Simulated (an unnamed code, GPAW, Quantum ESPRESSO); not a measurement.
# Simulated XPS, UPS and emission spectra of NaH, part 5 of 8

Aim: the valence spectrum of NaH from He I to hard X-rays, and which orbitals make each feature.

unnamed code, Quantum ESPRESSO 7.5 and GPAW 26.7.0; DFT, LDA, plane-wave PAW, default files, scalar-relativistic (the session's first sound run).

So far. Step 3 (With PBEsol): At this level the gap is 3.52 eV on the path. Step 4 (Quantum ESPRESSO: self-consistent run): At this level the gap is 3.37 eV on the k-mesh of the self-consistent run, which can miss the band edges.

## (7) Quantum ESPRESSO: bands

Level of this step: DFT, LDA, plane waves, ultrasoft GBRV pseudopotentials, scalar-relativistic (Quantum ESPRESSO).

The bands are solved at chosen points on the fixed potential.

File bands.in:

```
&control
  calculation = 'bands'
  prefix = 'pes'
  outdir = './tmp'
  pseudo_dir = './pp'
  verbosity = 'high'
/
&system
  ibrav = 0
  nat = 2
  ntyp = 2
  ecutwfc = 40.0
  ecutrho = 200.0
  occupations = 'smearing'
  nbnd = 13
  smearing = 'fd'
  degauss = 0.00367
/
&electrons
  conv_thr = 1.2e-08
  mixing_beta = 0.5
  electron_maxstep = 120
  diago_full_acc = .true.
/
ATOMIC_SPECIES
Na 22.9898 na_lda_v1.5.uspp.F.UPF
H 1.0080 h_lda_v1.4.uspp.F.UPF
CELL_PARAMETERS angstrom
 0.000000000 2.440000000 2.440000000
 2.440000000 0.000000000 2.440000000
 2.440000000 2.440000000 0.000000000
ATOMIC_POSITIONS crystal
Na 0.000000000 0.000000000 0.000000000
H 0.500000000 0.500000000 0.500000000
K_POINTS crystal
92
 0.00000000 0.00000000 0.00000000 1
 0.03333333 0.00000000 0.03333333 1
 0.06666667 0.00000000 0.06666667 1
 0.10000000 0.00000000 0.10000000 1
 0.13333333 0.00000000 0.13333333 1
 0.16666667 0.00000000 0.16666667 1
 ! [... 84 more points ...]
 0.50000000 0.01666667 0.51666667 1
 0.50000000 0.00000000 0.50000000 1
```

Run with:

```
> OMP_NUM_THREADS=1 mpirun -n 4 pw.x -nk 4 -in bands.in > bands.out
```

Output:

```text
[banner, memory and clock lines left out]
Program PWSCF v.7.5 starts

          URL

     Atomic positions and unit cell read from directory:
     ./tmp/pes.save/

     Message from routine setup:
     using ibrav=0 with symmetry is DISCOURAGED, use correct ibrav instead

     G-vector sticks info

     bravais-lattice index     =            0
     lattice parameter (alat)  =       6.5208  a.u.
     unit-cell volume          =     196.0632 (a.u.)^3
     number of atoms/cell      =            2
     number of atomic types    =            2
     number of electrons       =        10.00
     number of Kohn-Sham states=           13
     kinetic-energy cutoff     =      40.0000  Ry
     charge density cutoff     =     200.0000  Ry
     Exchange-correlation=  SLA  PZ   NOGX NOGC
                           (   1   1   0   0   0   0   0)

     celldm(1)=   6.520842  celldm(2)=   0.000000  celldm(3)=   0.000000
     celldm(4)=   0.000000  celldm(5)=   0.000000  celldm(6)=   0.000000

     crystal axes: (cart. coord. in units of alat)
               a(1) = (   0.000000   0.707107   0.707107 )
               a(2) = (   0.707107   0.000000   0.707107 )
               a(3) = (   0.707107   0.707107   0.000000 )

     reciprocal axes: (cart. coord. in units 2 pi/alat)
               b(1) = ( -0.707107  0.707107  0.707107 )
               b(2) = (  0.707107 -0.707107  0.707107 )
               b(3) = (  0.707107  0.707107 -0.707107 )

     PseudoPot. # 1 for Na read from file:
     ./pp/na_lda_v1.5.uspp.F.UPF
     Pseudo is Ultrasoft, Zval =  9.0
     Generated by new atomic code, or converted to UPF format
     Using radial grid of  819 points,  5 beta functions with:
                l(1) =   0
                l(2) =   0
                l(3) =   1
                l(4) =   1
                l(5) =   2
     Q(r) pseudized with  8 coefficients,  rinner =    1.250   1.250   1.250
                                                       1.250   1.250

     PseudoPot. # 2 for H  read from file:
     ./pp/h_lda_v1.4.uspp.F.UPF
     Pseudo is Ultrasoft, Zval =  1.0
     Generated by new atomic code, or converted to UPF format
     Using radial grid of  615 points,  2 beta functions with:
                l(1) =   0
                l(2) =   0
     Q(r) pseudized with  8 coefficients,  rinner =    0.700

     atomic species   valence    mass     pseudopotential
     Na                9.00    22.98980     Na( 1.00)
     H                 1.00     1.00800     H ( 1.00)

     48 Sym. Ops., with inversion, found

                                    s                        frac. trans.

      isym =  1     identity

 cryst.   s( 1) = (     1          0          0      )
                  (     0          1          0      )
                  (     0          0          1      )

 cart.    s( 1) = (  1.0000000 -0.0000000  0.0000000 )
                  ( -0.0000000  1.0000000  0.0000000 )
                  ( -0.0000000  0.0000000  1.0000000 )

      isym =  2     180 deg rotation - cart. axis [0,0,1]

 cryst.   s( 2) = (     0          1         -1      )
                  (     1          0         -1      )
                  (     0          0         -1      )

 cart.    s( 2) = ( -1.0000000  0.0000000  0.0000000 )
                  (  0.0000000 -1.0000000  0.0000000 )
                  (  0.0000000 -0.0000000  1.0000000 )

      isym =  3     180 deg rotation - cart. axis [0,1,0]

 cryst.   s( 3) = (     0         -1          1      )
                  (     0         -1          0      )
                  (     1         -1          0      )

 cart.    s( 3) = ( -1.0000000 -0.0000000 -0.0000000 )
                  (  0.0000000  1.0000000 -0.0000000 )
                  (  0.0000000  0.0000000 -1.0000000 )

      isym =  4     180 deg rotation - cart. axis [1,0,0]

 cryst.   s( 4) = (    -1          0          0      )
                  (    -1          0          1      )
                  (    -1          1          0      )

 cart.    s( 4) = (  1.0000000  0.0000000 -0.0000000 )
                  ( -0.0000000 -1.0000000 -0.0000000 )
                  ( -0.0000000 -0.0000000 -1.0000000 )

      isym =  5     180 deg rotation - cart. axis [1,1,0]

 cryst.   s( 5) = (    -1          0          1      )
[...]
cart.    s( 5) = ( -0.0000000  1.0000000 -0.0000000 )
[...]
isym =  6     180 deg rotation - cart. axis [1,-1,0]

 cryst.   s( 6) = (     0         -1          0      )
[...]
cart.    s( 6) = (  0.0000000 -1.0000000 -0.0000000 )
[...]
isym =  7      90 deg rotation - cart. axis [0,0,-1]

 cryst.   s( 7) = (     0          1          0      )
[...]
cart.    s( 7) = (  0.0000000  1.0000000  0.0000000 )
[...]
isym =  8      90 deg rotation - cart. axis [0,0,1]

 cryst.   s( 8) = (     1          0         -1      )
[...]
cart.    s( 8) = ( -0.0000000 -1.0000000  0.0000000 )
[...]
isym =  9     180 deg rotation - cart. axis [1,0,1]

 cryst.   s( 9) = (    -1          1          0      )
[...]
cart.    s( 9) = (  0.0000000  0.0000000  1.0000000 )
[...]
isym = 10     180 deg rotation - cart. axis [-1,0,1]

 cryst.   s(10) = (     0          0         -1      )
[...]
cart.    s(10) = ( -0.0000000  0.0000000 -1.0000000 )
[...]
isym = 11      90 deg rotation - cart. axis [0,1,0]

 cryst.   s(11) = (     0          0          1      )
[...]
cart.    s(11) = ( -0.0000000 -0.0000000  1.0000000 )
[...]
isym = 12      90 deg rotation - cart. axis [0,-1,0]

 cryst.   s(12) = (     1         -1          0      )
[...]
cart.    s(12) = (  0.0000000 -0.0000000 -1.0000000 )
[...]
isym = 13     180 deg rotation - cart. axis [0,1,1]

 cryst.   s(13) = (     1          0          0      )
[...]
cart.    s(13) = ( -1.0000000  0.0000000 -0.0000000 )
[...]
isym = 14     180 deg rotation - cart. axis [0,1,-1]

 cryst.   s(14) = (    -1          0          0      )
[...]
cart.    s(14) = ( -1.0000000 -0.0000000  0.0000000 )
[...]
isym = 15      90 deg rotation - cart. axis [-1,0,0]

 cryst.   s(15) = (     0         -1          1      )
[...]
cart.    s(15) = (  1.0000000 -0.0000000 -0.0000000 )
[...]
isym = 16      90 deg rotation - cart. axis [1,0,0]

 cryst.   s(16) = (     0          1         -1      )
[...]
Computing kpt #:     1  of    23 on this pool

     Computing kpt #:     2  of    23 on this pool

     Computing kpt #:     3  of    23 on this pool

     Computing kpt #:     4  of    23 on this pool

     Computing kpt #:     5  of    23 on this pool

     Computing kpt #:     6  of    23 on this pool

     Computing kpt #:     7  of    23 on this pool

     Computing kpt #:     8  of    23 on this pool

     Computing kpt #:     9  of    23 on this pool

     Computing kpt #:    10  of    23 on this pool

     Computing kpt #:    11  of    23 on this pool

     Computing kpt #:    12  of    23 on this pool

     Computing kpt #:    13  of    23 on this pool

     Computing kpt #:    14  of    23 on this pool

     Computing kpt #:    15  of    23 on this pool

     Computing kpt #:    16  of    23 on this pool

     Computing kpt #:    17  of    23 on this pool

     Computing kpt #:    18  of    23 on this pool

     Computing kpt #:    19  of    23 on this pool

     Computing kpt #:    20  of    23 on this pool

     Computing kpt #:    21  of    23 on this pool

     Computing kpt #:    22  of    23 on this pool

     Computing kpt #:    23  of    23 on this pool

     ethr =  1.20E-10,  avg # of iterations = 30.2

     End of band structure calculation

          k = 0.0000 0.0000 0.0000 (   869 PWs)   bands (ev):

   -49.3929 -21.8609 -21.8609 -21.8609  -3.3253  10.5059  15.3572  15.3572
    15.3572  16.3064  16.3064  16.3064  17.3465

          k = 0.0000 0.0471-0.0000 (   869 PWs)   bands (ev):

   -49.3928 -21.8619 -21.8612 -21.8612  -3.2998  10.4253  14.9878  14.9878
    15.0742  16.3698  16.7295  16.7295  17.6857

          k = 0.0000 0.0943-0.0000 (   869 PWs)   bands (ev):

   -49.3925 -21.8647 -21.8622 -21.8622  -3.2237  10.1954  14.4034  14.4034
    14.5017  16.5421  17.4749  17.4749  18.4267

          k =-0.0000 0.1414 0.0000 (   865 PWs)   bands (ev):

   -49.3921 -21.8693 -21.8638 -21.8638  -3.0979   9.8456  13.8305  13.8305
    13.8790  16.7566  18.3154  18.3154  18.5808

          k =-0.0000 0.1886 0.0000 (   853 PWs)   bands (ev):

   -49.3915 -21.8753 -21.8659 -21.8659  -2.9243   9.4093  13.2746  13.2979
    13.2979  16.7795  18.0653  19.2214  19.2214

          k = 0.0000 0.2357-0.0000 (   853 PWs)   bands (ev):

   -49.3907 -21.8824 -21.8684 -21.8684  -2.7052   8.9160  12.7095  12.8116
    12.8116  16.2751  18.1581  20.1851  20.1851

          k =-0.0000 0.2828 0.0000 (   849 PWs)   bands (ev):

   -49.3899 -21.8903 -21.8713 -21.8713  -2.4443   8.3886  12.1917  12.3733
    12.3733  15.5377  18.5732  21.2025  21.2025

          k =-0.0000 0.3300 0.0000 (   849 PWs)   bands (ev):

   -49.3891 -21.8985 -21.8744 -21.8744  -2.1457   7.8443  11.7249  11.9833
    11.9833  14.7862  19.0975  21.6810  22.2699

          k = 0.0000 0.3771-0.0000 (   833 PWs)   bands (ev):

   -49.3882 -21.9068 -21.8775 -21.8775  -1.8153   7.2963  11.3110  11.6411
    11.6411  14.0765  19.6802  22.0734  23.3822

          k = 0.0000 0.4243-0.0000 (   833 PWs)   bands (ev):

   -49.3873 -21.9147 -21.8806 -21.8806  -1.4607   6.7557  10.9512  11.3462
    11.3462  13.4314  20.3025  22.5102  24.5301

          k = 0.0000 0.4714-0.0000 (   837 PWs)   bands (ev):

   -49.3865 -21.9218 -21.8835 -21.8835  -1.0923   6.2338  10.6460  11.0980
    11.0980  12.8646  20.9505  22.9853  25.2689

          k =-0.0000 0.5185 0.0000 (   834 PWs)   bands (ev):

   -49.3858 -21.9281 -21.8861 -21.8861  -0.7246   5.7441  10.3959  10.8960
    10.8960  12.3869  21.6069  23.4879  25.6150

          k =-0.0000 0.5657 0.0000 (   822 PWs)   bands (ev):

   -49.3852 -21.9331 -21.8882 -21.8882  -0.3788   5.3061  10.2012  10.7395
    10.7395  12.0067  22.2430  23.9978  25.9633

          k =-0.0000 0.6128 0.0000 (   818 PWs)   bands (ev):

   -49.3848 -21.9369 -21.8898 -21.8898  -0.0849   4.9478  10.0619  10.6280
    10.6280  11.7305  22.8089  24.4753  26.2840

          k = 0.0000 0.6600-0.0000 (   822 PWs)   bands (ev):

   -49.3845 -21.9391 -21.8907 -21.8907   0.1181   4.7069   9.9784  10.5613
    10.5613  11.5630  23.2219  24.8438  26.5254

          k = 0.0000 0.7071 0.0000 (   846 PWs)   bands (ev):

   -49.3844 -21.9399 -21.8911 -21.8911   0.1915   4.6209   9.9505  10.5391
    10.5391  11.5069  23.3776  24.9891  26.6183

          k = 0.0118 0.7071 0.0118 (   828 PWs)   bands (ev):

[...]
k = 0.0236 0.7071 0.0236 (   828 PWs)   bands (ev):

[...]
k = 0.0354 0.7071 0.0354 (   828 PWs)   bands (ev):

[...]
k = 0.0471 0.7071 0.0471 (   828 PWs)   bands (ev):

[...]
k = 0.0589 0.7071 0.0589 (   828 PWs)   bands (ev):

[...]
k = 0.0707 0.7071 0.0707 (   824 PWs)   bands (ev):

[...]
k = 0.0825 0.7071 0.0825 (   824 PWs)   bands (ev):

[...]
k = 0.0943 0.7071 0.0943 (   828 PWs)   bands (ev):

[...]
k = 0.1061 0.7071 0.1061 (   828 PWs)   bands (ev):

[...]
k = 0.1179 0.7071 0.1179 (   834 PWs)   bands (ev):

[...]
k = 0.1296 0.7071 0.1296 (   842 PWs)   bands (ev):

[...]
k = 0.1414 0.7071 0.1414 (   842 PWs)   bands (ev):

[...]
k = 0.1532 0.7071 0.1532 (   834 PWs)   bands (ev):

[...]
k = 0.1650 0.7071 0.1650 (   834 PWs)   bands (ev):

[...]
k = 0.4596 0.4596-0.0000 (   826 PWs)   bands (ev):

[...]
k = 0.4243 0.4243-0.0000 (   840 PWs)   bands (ev):

[...]
k = 0.2121 0.2121-0.0000 (   841 PWs)   bands (ev):

[...]
k = 0.1061 0.1061-0.0000 (   863 PWs)   bands (ev):

[...]
k = 0.3536 0.7071 0.0000 (   848 PWs)   bands (ev):

[...]
k = 0.3300 0.7071 0.0000 (   848 PWs)   bands (ev):

[...]
k = 0.3064 0.7071 0.0000 (   840 PWs)   bands (ev):

[...]
k = 0.2828 0.7071 0.0000 (   844 PWs)   bands (ev):

[...]
k = 0.2593 0.7071 0.0000 (   832 PWs)   bands (ev):

[...]
k = 0.2357 0.7071-0.0000 (   832 PWs)   bands (ev):

[...]
k = 0.2121 0.7071-0.0000 (   836 PWs)   bands (ev):

[...]
k = 0.1886 0.7071-0.0000 (   834 PWs)   bands (ev):

[...]
k = 0.1650 0.7071 0.0000 (   830 PWs)   bands (ev):

   -49.3844 -21.9336 -21.8973 -21.8919   0.2720   4.9174   7.8757   9.0581
    13.2852  13.6392  21.7339  22.6551  24.3273

          k = 0.1414 0.7071 0.0000 (   830 PWs)   bands (ev):

   -49.3844 -21.9352 -21.8957 -21.8917   0.2533   4.8386   8.1687   9.2683
    12.8143  13.2572  22.1526  23.3328  24.3591

          k = 0.1179 0.7071-0.0000 (   824 PWs)   bands (ev):

   -49.3844 -21.9366 -21.8943 -21.8915   0.2360   4.7720   8.4741   9.4959
    12.3583  12.8835  22.5351  24.0116  24.4183

          k = 0.0943 0.7071-0.0000 (   824 PWs)   bands (ev):

   -49.3844 -21.9378 -21.8932 -21.8914   0.2208   4.7176   8.7911   9.7375
    11.9180  12.5220  22.8589  24.5155  24.6841

          k = 0.0707 0.7071-0.0000 (   824 PWs)   bands (ev):

   -49.3844 -21.9387 -21.8923 -21.8912   0.2083   4.6753   9.1180   9.9873
    11.4950  12.1787  23.1039  24.6529  25.3366

          k = 0.0471 0.7071-0.0000 (   834 PWs)   bands (ev):

   -49.3844 -21.9394 -21.8916 -21.8911   0.1991   4.6451   9.4502  10.2335
    11.0943  11.8658  23.2642  24.8095  25.9388

          k = 0.0236 0.7071-0.0000 (   834 PWs)   bands (ev):

   -49.3844 -21.9398 -21.8912 -21.8911   0.1934   4.6270   9.7681  10.4444
    10.7353  11.6149  23.3508  24.9386  26.4180

          k = 0.0000 0.7071 0.0000 (   846 PWs)   bands (ev):

   -49.3844 -21.9399 -21.8911 -21.8911   0.1915   4.6209   9.9505  10.5391
    10.5391  11.5069  23.3776  24.9891  26.6183

     XML data file, pseudopotentials, collected wavefunctions

```

This step gave:

```yaml
gap_on_the_path: 3.362 eV
least_direct_gap_on_the_path: 4.263 eV
valence_top_on_path: 0.01 eV
```

The electronic bands at the labelled points (eV, zero at the valence-band maximum; v1 is the highest filled band, c1 the lowest empty one):

```
    point     v1     c1     c2
        Γ  -3.69  10.14  14.99
        X  -0.17   4.25   9.58
        U  -0.11   4.94   5.92
jump to K  -0.11   4.94   5.92
        Γ  -3.69  10.14  14.99
        L  -0.89   3.37  10.41
        W   0.01   5.62   5.62
        X  -0.17   4.25   9.58
```

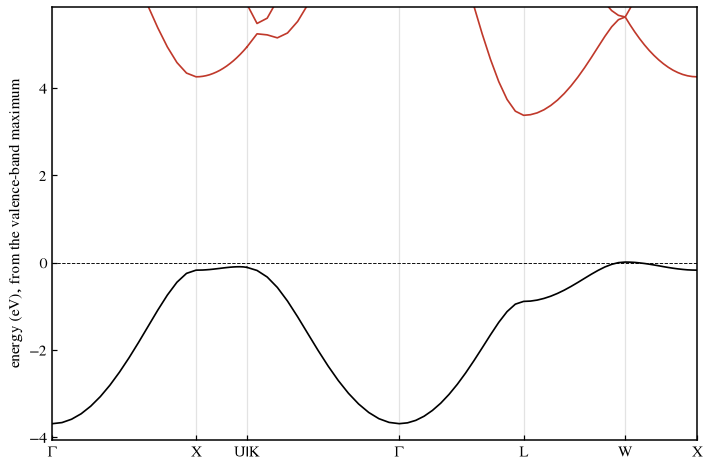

Electronic bands along the path; lines of filled and empty bands in two colours.

The path shows an indirect gap of 3.36 eV (valence top at W, conduction bottom at L). The least direct gap is 4.26 eV.

(Part 5 of 8 ends here.)

[Logs are printed without paths, hosts, clocks, repeated set-up lines and the standing remarks that a program may print on its own settings, such as how far it seeks lower states.]

[Hosts, paths, dates, database ids (printed as entryN), source tags and the programs' standing remarks are cut or masked in the printed files.]

[Maps of the electrostatic potential energy from the unnamed code leave out the sawtooth potential of an applied field or a dipole correction, so their vacuum need not be flat; work functions include it.]

[Peak lists hold at most the 14 tallest peaks of each spectrum; further lines can be left out.]
